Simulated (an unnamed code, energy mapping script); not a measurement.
# Spin model of CoO from collinear orders

How strongly do the moments of CoO couple under PBEsol+U (2.8 eV)? The plan is to run several orders and fit a Heisenberg model.

Main program and level: unnamed code; PBEsol with U = 2.8 eV on Co d, ortho-atomic projectors, standard search for lower states, occupation width 0.01 eV; plane waves, U on orthogonalised atomic orbitals unless named otherwise, collinear spin, no spin–orbit coupling.

In doubt: warnings of the run leave room for a lower electronic state, so energies may not be the lowest and differences between runs may mislead.

## (1) The starting structure

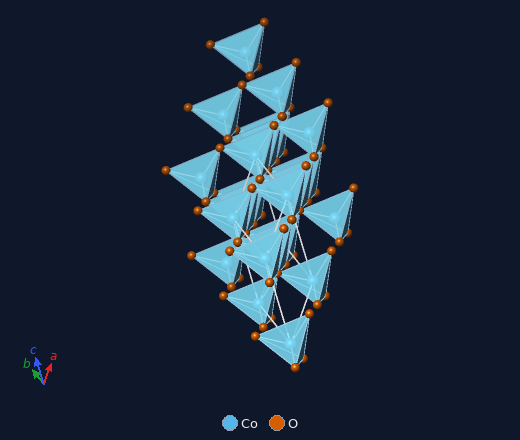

The cell as given, slightly off an axis (cobalt blue, oxygen orange). 2×2×1 cells are drawn. Some periodic images of atoms are drawn too.

As a file:

```cif
data_structure
_symmetry_space_group_name_H-M 'R3m:H'
_symmetry_Int_Tables_number 160
_cell_length_a 3.2044
_cell_length_b 3.2044
_cell_length_c 7.6994
_cell_angle_alpha 90.000
_cell_angle_beta 90.000
_cell_angle_gamma 120.000
_cell_volume 68.47
loop_
_atom_site_label
_atom_site_type_symbol
_atom_site_symmetry_multiplicity
_atom_site_Wyckoff_symbol
_atom_site_fract_x
_atom_site_fract_y
_atom_site_fract_z
_atom_site_occupancy
Co1 Co 3 a 0.33333 0.66667 0.66564 1
O1 O 3 a 0.33333 0.66667 0.41769 1
```

The cell comes from a database of computed structures, and need not be the one that the compound takes in experiment.

A Hubbard U penalises fractional filling of the shell. It raises the cost of virtual hops to the neighbours, so couplings that rest on such hops usually weaken. Settings are also changed on purpose: standard search for lower states, occupation width 0.01 eV.

## (2) A first run with parallel moments

One run in the crystal's own cell, under PBE with U = 3.15 eV on Co d, ortho-atomic projectors, shows which elements keep a moment. Transition or f elements with 0.3 μB or more enter the spin model; moments induced on other atoms do not.

input.yaml

```yaml
crystal:
  lattice:
    - [1.602219842, 0.925042057, 5.132941781]
    - [-1.602219842, 0.925042057, 5.132941781]
    - [0.0, -1.850084114, 5.132941781]
  atoms:
    - { symbol: Co, position: [0.99948916, 0.99948916, 0.99948916], spin: 3.0 }
    - { symbol: Co, position: [0.49948916, 0.49948916, 0.49948916], spin: 3.0 }
    - { symbol: O, position: [0.375510515, 0.375510515, 0.375510515] }
    - { symbol: O, position: [0.875510515, 0.875510515, 0.875510515] }
magnetization:
  spin_polarized: true
kpoints:
  mp_grid: { grid: [9, 9, 9] }
hamiltonian:
  xc: pbe
  hubbard:
    sites: [{ species: Co, l: d, u_eff: 3.15 }]
    projectors: ortho-atomic
scf:
  occupations: { method: fermi_dirac, width: 0.05 }
output:
  eigenvalues: true
```

Started as:

```sh
$ dft run input.yaml --threads 4 --pin off --max-ram 8192MiB --backend cpu --events-out ev --progress --plain --runs-dir out
```

Numbers of over 12 decimals in the logs are rounded to 6 here.

What it wrote:

```text
basis.fft_grid_basis auto: the FFT boxes are laid along the combinations [[1, 0, -1], [0, 1, -1], [0, 0, 1]] of the cell's own vectors, 3.204, 3.204 and 5.456 Å long. The dense box has 24×24×40 points. Along the cell's own vectors, as sized, it would have 40×40×40, 2.78 times as many. Of the 12 symmetry operations that the crystal satisfies within crystal.symmetry.tolerance (time reversal apart; of a slab, those that [...]
Engine: dft, aarch64-unknown-linux-gnu
Pseudopotentials: kind: paw
Pseudopotential: Co, paw, valence charge 17, recommended cutoff 420 eV (normal), Co.paw
Pseudopotential: O, paw, valence charge 6, recommended cutoff 420 eV (normal), O.paw
Functional definition: PBE
  parameter kappa = 0.804
  parameter beta = 0.066725
  exchange = pbe_x(kappa = kappa, mu = beta*pi^2/3)
  correlation = pbe_c(beta = beta)
Crystal: 4 atoms, lattice volume = 45.646 Å³
Basis set: ecut = 420 eV, 911 PW (Γ), FFT grids on a1−a3, a2−a3, a3
Bands: 32, of which v1, the nominal top of the filled ones, is band 23 counted from 1 (22 counted from 0)
Symmetry: 12 space group operations
Space group: R3m (ITA 160), of the structure as read, at distance tolerance 3.6e-5 Å
Magnetic group: BNS 160.65 (UNI 1295), of the structure as read, at distance tolerance 3.6e-5 Å
k-points: 85 of 729 (time reversal used)
Non-local potential: Co, projectors of the file, l = 0: 3, l = 1: 2, l = 2: 3, l = 3: 1
Non-local potential: O, projectors of the file, l = 0: 2, l = 1: 2, l = 2: 1
PAW form: soft (Blöchl's): semilocal exchange-correlation on the pseudo side does not see the compensation charge
PAW one-centre angular grid: Co, 590 points (default); XC on 64 Gauss nodes
PAW one-centre angular grid: O, 110 points (default); XC on 64 Gauss nodes
Initial density: superposition of atomic densities (chi_scale 0.1, normalization cell, long waves kept (reshape's long-wave potential 0.00 eV rms))
Starting moments: Σ|m| = 6 μB on 2 of 4 sites
Initial wavefunctions: pseudopotential atomic-orbital guess
Functional: x = pbe(κ = 0.804, μ = 0.219515), c = pbe(β = 0.066725)
SCF iter   1: F=—  HF=-11383.954478 eV  |F-HF|=—  |Δ(HF+E_count)|=         —  Δρ=2.64e-1 (↑6.76e-2 ↓2.64e-1)  dr2=3.73e1  dr2_m=4.64e0  M=4.024 μB ∫|m|=4.024 μB  β_m=0.30  ethr=3.10e-3  ⟨swp⟩=5.5  Hψ=20244  notcnv=0  defer=1
preconditioner: auto → Kerker (q_TF=auto, 2.732 Å⁻¹)  [metal: Δε(μ)=0.008 eV  Ē_g=12.800 eV  σ=0.050 eV  W_gap=0.04  n_scr=16 (ndim 8)  ℏωp=30.1 eV  f_vac=0.000  D(μ)=3.78/eV (n_scr^D=36)]
spin=Collinear: Kerker preconditioning applied to the charge; magnetization (m = ρ↑ − ρ↓) channel mixes plain (no charge-response kernel on spin).
[...]
Symmetry: 6 space group operations
[...]
Starting moments: Σ|m| = 6 μB on 2 of 4 sites; this step starts from the density that it was given
[...]
SCF 2 converged in 4 iterations: F = -11382.888231 eV  dr2 = 1.13e-9
[...]
an SCF along what the orbitals of the run's state read of its open shells (or to have them read: on a GPU, or by another smearing), with 6 of the crystal's symmetry operations given up, reached no lower state that the run goes on to. This is no proof of a minimum
WARN: an SCF from antiferromagnetic starting moments (-3.00, 3.00, 0.00, 0.00 Bohr magnetons, atom by atom) was not made, by what the run has read of turns of its moments that order reads lower: the deck asks for what bars it, or types moments that do (magnetization.spin_polarized, in the input reference, names some of the keys), or the run goes by scf.lower_state_search: light, the default, which as a rule tries one only behind a close that has lost an order of both signs, or on which an open d or half-filled 4f shell of a PAW file has lost a moment that was set nearer to Hund's than to what is left; [rest of the remark cut]
SCF converged after 14 iterations
an eigenvalue changed by more than its tolerance at an iteration that met the thresholds in force, so the SCF went on 1 time: the last check found none over its tolerance
Magnetization: 6.0000 μB (26.0000 up, 20.0000 down)
Absolute magnetization: 6.0044 μB (∫|ρ↑−ρ↓|, with the PAW one-centre terms)
Spin contamination: 0.0079 ħ² per cell (⟨S²⟩ above its minimum at these occupations)
Per-site moments (μB) at R_I (Å): [(2.405895, 0.787514), (2.405895, 0.787514), (0.221796, 0.787514), (0.221796, 0.787514)]
Free energy (F): -11382.888231 eV
Harris-Foulkes:  -11382.888231 eV  (|F-HF|=9.61e-9)
Internal energy: -11382.888135 eV  (E = F + TS)
E sigma→0 (E₀):  -11382.888183 eV
Entropy (-TS):   -0.000096 eV (-0.024 meV/atom)
Fermi energy:    11.109201 eV
--- Per-component energies (eV) ---
  E_band       = -751.451376
  E_kinetic    = 1239.564229
  E_local      = -7751.244474  (includes V_loc(G=0)·N_el)
  E_nonlocal   = 1027.843125
  E_hartree    = 3199.803085
  E_xc         = -458.219047
  E_vxc        = -588.757780  (∫ρ·V_xc dr)
  E_hubbard    = 1.298953  (on-site DFT+U / exact-exchange correction)
  E_vhub       = -20.543606  (the Hubbard potential's part of the band-sum identity)
  E_paw        = -3354.529417  (= ΣΔE_a)
  E_vpaw       = -1057.925549  (= ΣTr[D̂ρ^β])
  E_aug_tail   = 0.005279  (compensation charges beyond the density's cutoff)
  E_ewald      = -5287.409868
  E_smearing   = -0.000096  (= −TS)
  E_closure    = 0.000000  (closes the sum)
  Σ components = -11382.888231   (vs F -11382.888231, Δ=0.00e0)
--- Band table (eV; the first three rows and the last of 170) ---
  k-point 0 ↑: bands = [... 19 lower, 7.3739, 7.3739, 9.8598, 9.8598, 10.8344, 10.8344, 10.9330, 11.2003, ... 5 higher]
  k-point 1 ↑: bands = [... 19 lower, 7.3082, 7.3874, 9.5623, 9.8033, 10.2447, 10.6941, 10.8392, 11.9962, ... 5 higher]
  k-point 2 ↑: bands = [... 19 lower, 7.3552, 7.4299, 8.9916, 9.5186, 9.6433, 10.3081, 10.5382, 13.2502, ... 5 higher]
  k-point 84 ↓: bands = [... 19 lower, 9.2019, 13.4355, 13.5502, 14.0861, 14.2729, 14.3581, 14.4512, 15.1320, ... 5 higher]
Occupation matrices written to <dir>
```

Elapsed: 18 s, on 4 threads of Arm Neoverse V2, shared host; peak memory 0.91 GiB; 68 s of CPU time.

In the SCF lines HF is the Harris–Foulkes energy and dr2 the Hartree energy of the density residual, in eV; the loop may stop once dr2 is under the threshold and the program's other checks hold. Hψ counts applications of the Hamiltonian.

Spin moment in the sphere by atom:

```csv
atom,spin moment in the sphere (μB)
Co1,2.41
Co2,2.41
O3,0.22
O4,0.22
```

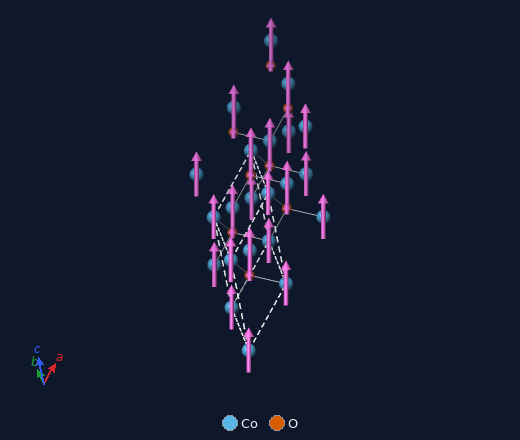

Spin moment in the sphere as arrows, the longest 2.41 μB. Up and down stand for the sign. Arrows give size and sign along the axis of quantisation, drawn up and down the page. Each arrow also spans its atom, so small moments look longer than they are. Bonds to atoms that aren't drawn are left out. 2×2×1 cells are drawn. Some periodic images of atoms are drawn too.

The run ends ferromagnetic; Co carries the moments.

## (3) Run 1 (parallel; cell A, 4 atoms)

Each cell gets its own parallel run on the same mesh, so that most of the mesh error cancels in the differences.

This run holds the same structure in another cell (a 5.456 → 3.204 Å, b 5.456 → 3.204 Å, α 34.2 → 72.9°, β 34.2 → 72.9°, γ 34.2 → 60.0°).

input.yaml

```yaml
crystal:
  lattice:
    - [-1.602219842, 2.775126171, 0.0]
    - [-3.204439684, 0.0, 0.0]
    - [-1.602219842, 0.925042057, 5.132941781]
  atoms:
    - { symbol: Co, position: [0.00051084, 0.00051084, 0.99846748], spin: 3.0 }
    - { symbol: Co, position: [0.50051084, 0.50051084, 0.49846748], spin: 3.0 }
    - { symbol: O, position: [0.624489485, 0.624489485, 0.126531545] }
    - { symbol: O, position: [0.124489485, 0.124489485, 0.626531545] }
magnetization:
  spin_polarized: true
kpoints:
  mp_grid: { grid: [9, 9, 9] }
hamiltonian:
  xc: pbesol
  hubbard:
    sites: [{ species: Co, l: d, u_eff: 2.8 }]
    projectors: ortho-atomic
scf:
  occupations: { method: fermi_dirac, width: 0.01 }
  lower_state_search: standard
output:
  eigenvalues: true
```

What it wrote:

```text
[...]
Crystal: 4 atoms, lattice volume = 45.646 Å³
Basis set: ecut = 420 eV, 911 PW (Γ)
Bands: 32, of which v1, the nominal top of the filled ones, is band 23 counted from 1 (22 counted from 0)
Symmetry: 12 space group operations
[...]
k-points: 85 of 729 (time reversal used)
[...]
Starting moments: Σ|m| = 6 μB on 2 of 4 sites
[...]
SCF iter   1: F=—  HF=-11304.883097 eV  |F-HF|=—  |Δ(HF+E_count)|=         —  Δρ=2.76e-1 (↑7.15e-2 ↓2.76e-1)  dr2=4.05e1  dr2_m=5.43e0  M=3.792 μB ∫|m|=3.792 μB  β_m=0.30  ethr=3.10e-3  ⟨swp⟩=5.2  Hψ=20414  notcnv=0
[...]
SCF iter  15: F=-11302.995294 eV  HF=-11302.995294 eV  |F-HF|=3.98e-9  |Δ(HF+E_count)|=   1.91e-8  Δρ=3.04e-6 (↑1.64e-6 ↓3.04e-6)  dr2=4.97e-9  dr2_m=7.94e-10  M=6.000 μB ∫|m|=6.005 μB  ethr=2.08e-10  ⟨swp⟩=1.0  Hψ=13121  notcnv=0
SCF 1 converged in 15 iterations: F = -11302.995294 eV  dr2 = 4.97e-9
[...]
Symmetry: 6 space group operations
SCF iter   1: F=—  HF=-11305.182971 eV  |F-HF|=—  |Δ(HF+E_count)|=         —  Δρ=1.96e-1 (↑1.96e-1 ↓1.96e-1)  dr2=3.79e1  dr2_m=5.16e0  M=0.000 μB ∫|m|=3.574 μB  β_m=0.30  ethr=3.10e-3  ⟨swp⟩=5.0  Hψ=10372  notcnv=0
[...]
SCF iter  20: F=-11303.282454 eV  HF=-11303.282454 eV  |F-HF|=1.23e-9  |Δ(HF+E_count)|=   3.12e-7  Δρ=8.51e-6 (↑8.51e-6 ↓8.51e-6)  dr2=3.37e-8  dr2_m=1.40e-8  M=0.000 μB ∫|m|=5.399 μB  ethr=1.32e-10  ⟨swp⟩=3.0  Hψ=5498  notcnv=0
SCF 2 converged in 20 iterations: F = -11303.282454 eV  dr2 = 3.37e-8
[...]
WARN: the input gives starting moments of one sign, and an SCF from antiferromagnetic starting moments (-3.00, 3.00, 0.00, 0.00 Bohr magnetons, atom by atom) closed 287.16 meV lower in free energy than the state that the run had reached (-11302.995294 eV): every number and product of the report is of that SCF, unless a later one, a look outside its group or a two-sided probe led on from there, or a search from the state of the run's own order led to another. It is not held to 6 operations of the crystal's symmetry, which are not found to keep those moments or, where shells were raised to Hund's moment, may not keep their filling. [rest of the remark cut]
Symmetry: 3 space group operations
k-points: 125 of 729 (time reversal used)
[...]
the translation (0.5, 0.5, 0.5) carries every atom to within crystal.symmetry.tolerance of an atom of its element with the starting moment reversed, but both spin channels are solved: the run starts from a saved state that isn't shown to keep it, or this solve from the single point that its walk made first
[...]
SCF iter   1: F=—  HF=-11303.282454 eV  |F-HF|=—  |Δ(HF+E_count)|=         —  Δρ=8.50e-6 (↑8.50e-6 ↓8.50e-6)  dr2=3.35e-8  dr2_m=1.40e-8  M=0.000 μB ∫|m|=5.399 μB  ethr=7.28e-11  ⟨swp⟩=1.0  Hψ=35848  notcnv=0
[...]
SCF converged after 20 iterations
Magnetization: 0.0000 μB (23.0000 up, 23.0000 down)
Absolute magnetization: 5.3956 μB (∫|ρ↑−ρ↓|, with the PAW one-centre terms)
[...]
Per-site moments (μB) at R_I (Å): [(-2.284634, 0.787514), (2.284634, 0.787514), (-0.101257, 0.787514), (0.101257, 0.787514)]
Free energy (F): -11303.282454 eV
[...]
Internal energy: -11303.282454 eV  (E = F + TS)
E sigma→0 (E₀):  -11303.282454 eV
Fermi energy:    10.913660 eV
[...]
--- Band table (eV; the first three rows and the last of 170) ---
  k-point 0 ↑: bands = [... 19 lower, 9.0974, 9.0974, 10.2963, 10.2963, 11.2600, 13.5053, 13.9850, 13.9850, ... 5 higher]
  k-point 1 ↑: bands = [... 19 lower, 9.0632, 9.0632, 10.3326, 10.3326, 11.4201, 13.4772, 13.9830, 13.9830, ... 5 higher]
  k-point 2 ↑: bands = [... 19 lower, 8.9847, 8.9847, 10.4165, 10.4165, 11.8398, 13.4135, 13.9777, 13.9777, ... 5 higher]
  k-point 84 ↓: bands = [... 19 lower, 8.5654, 8.7089, 9.6573, 10.0059, 11.9639, 12.6715, 13.0079, 18.0181, ... 5 higher]
Occupation matrices written to <dir>
```

It took 17 s on 4 threads; peak memory 0.83 GiB.

Spin moment in the sphere by atom:

| atom | spin moment in the sphere (μB) |
| --- | --- |
| Co1 | -2.28 |
| Co2 | 2.28 |
| O3 | -0.10 |
| O4 | 0.10 |

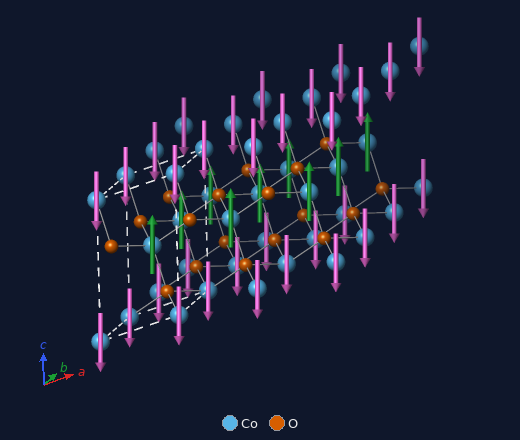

Spin moment in the sphere as arrows, the longest 2.28 μB. Up and down stand for the sign. Arrows give size and sign along the axis of quantisation, drawn up and down the page. The two directions have two colours. Bonds to atoms that aren't drawn are left out. 3×3×1 cells are drawn. Some periodic images of atoms are drawn too.

The run ends antiferromagnetic, not as typed: a moment turned or collapsed in the SCF or in the program's search for a lower state.

(Continued in part 2 of 2.)

[Logs and program files are shortened in this print: banners, set-up blocks, solver, clock and traceback lines can be left out without a mark of their own.]

[Logs are printed without paths, hosts, clocks, repeated set-up lines and the standing remarks that a program may print on its own settings, such as how far it seeks lower states.]

[Hosts, paths, dates, database ids (printed as entryN), source tags and the programs' standing remarks are cut or masked in the printed files.]

[Where a cell is said to come from a database of computed structures, the database is the Materials Project.]
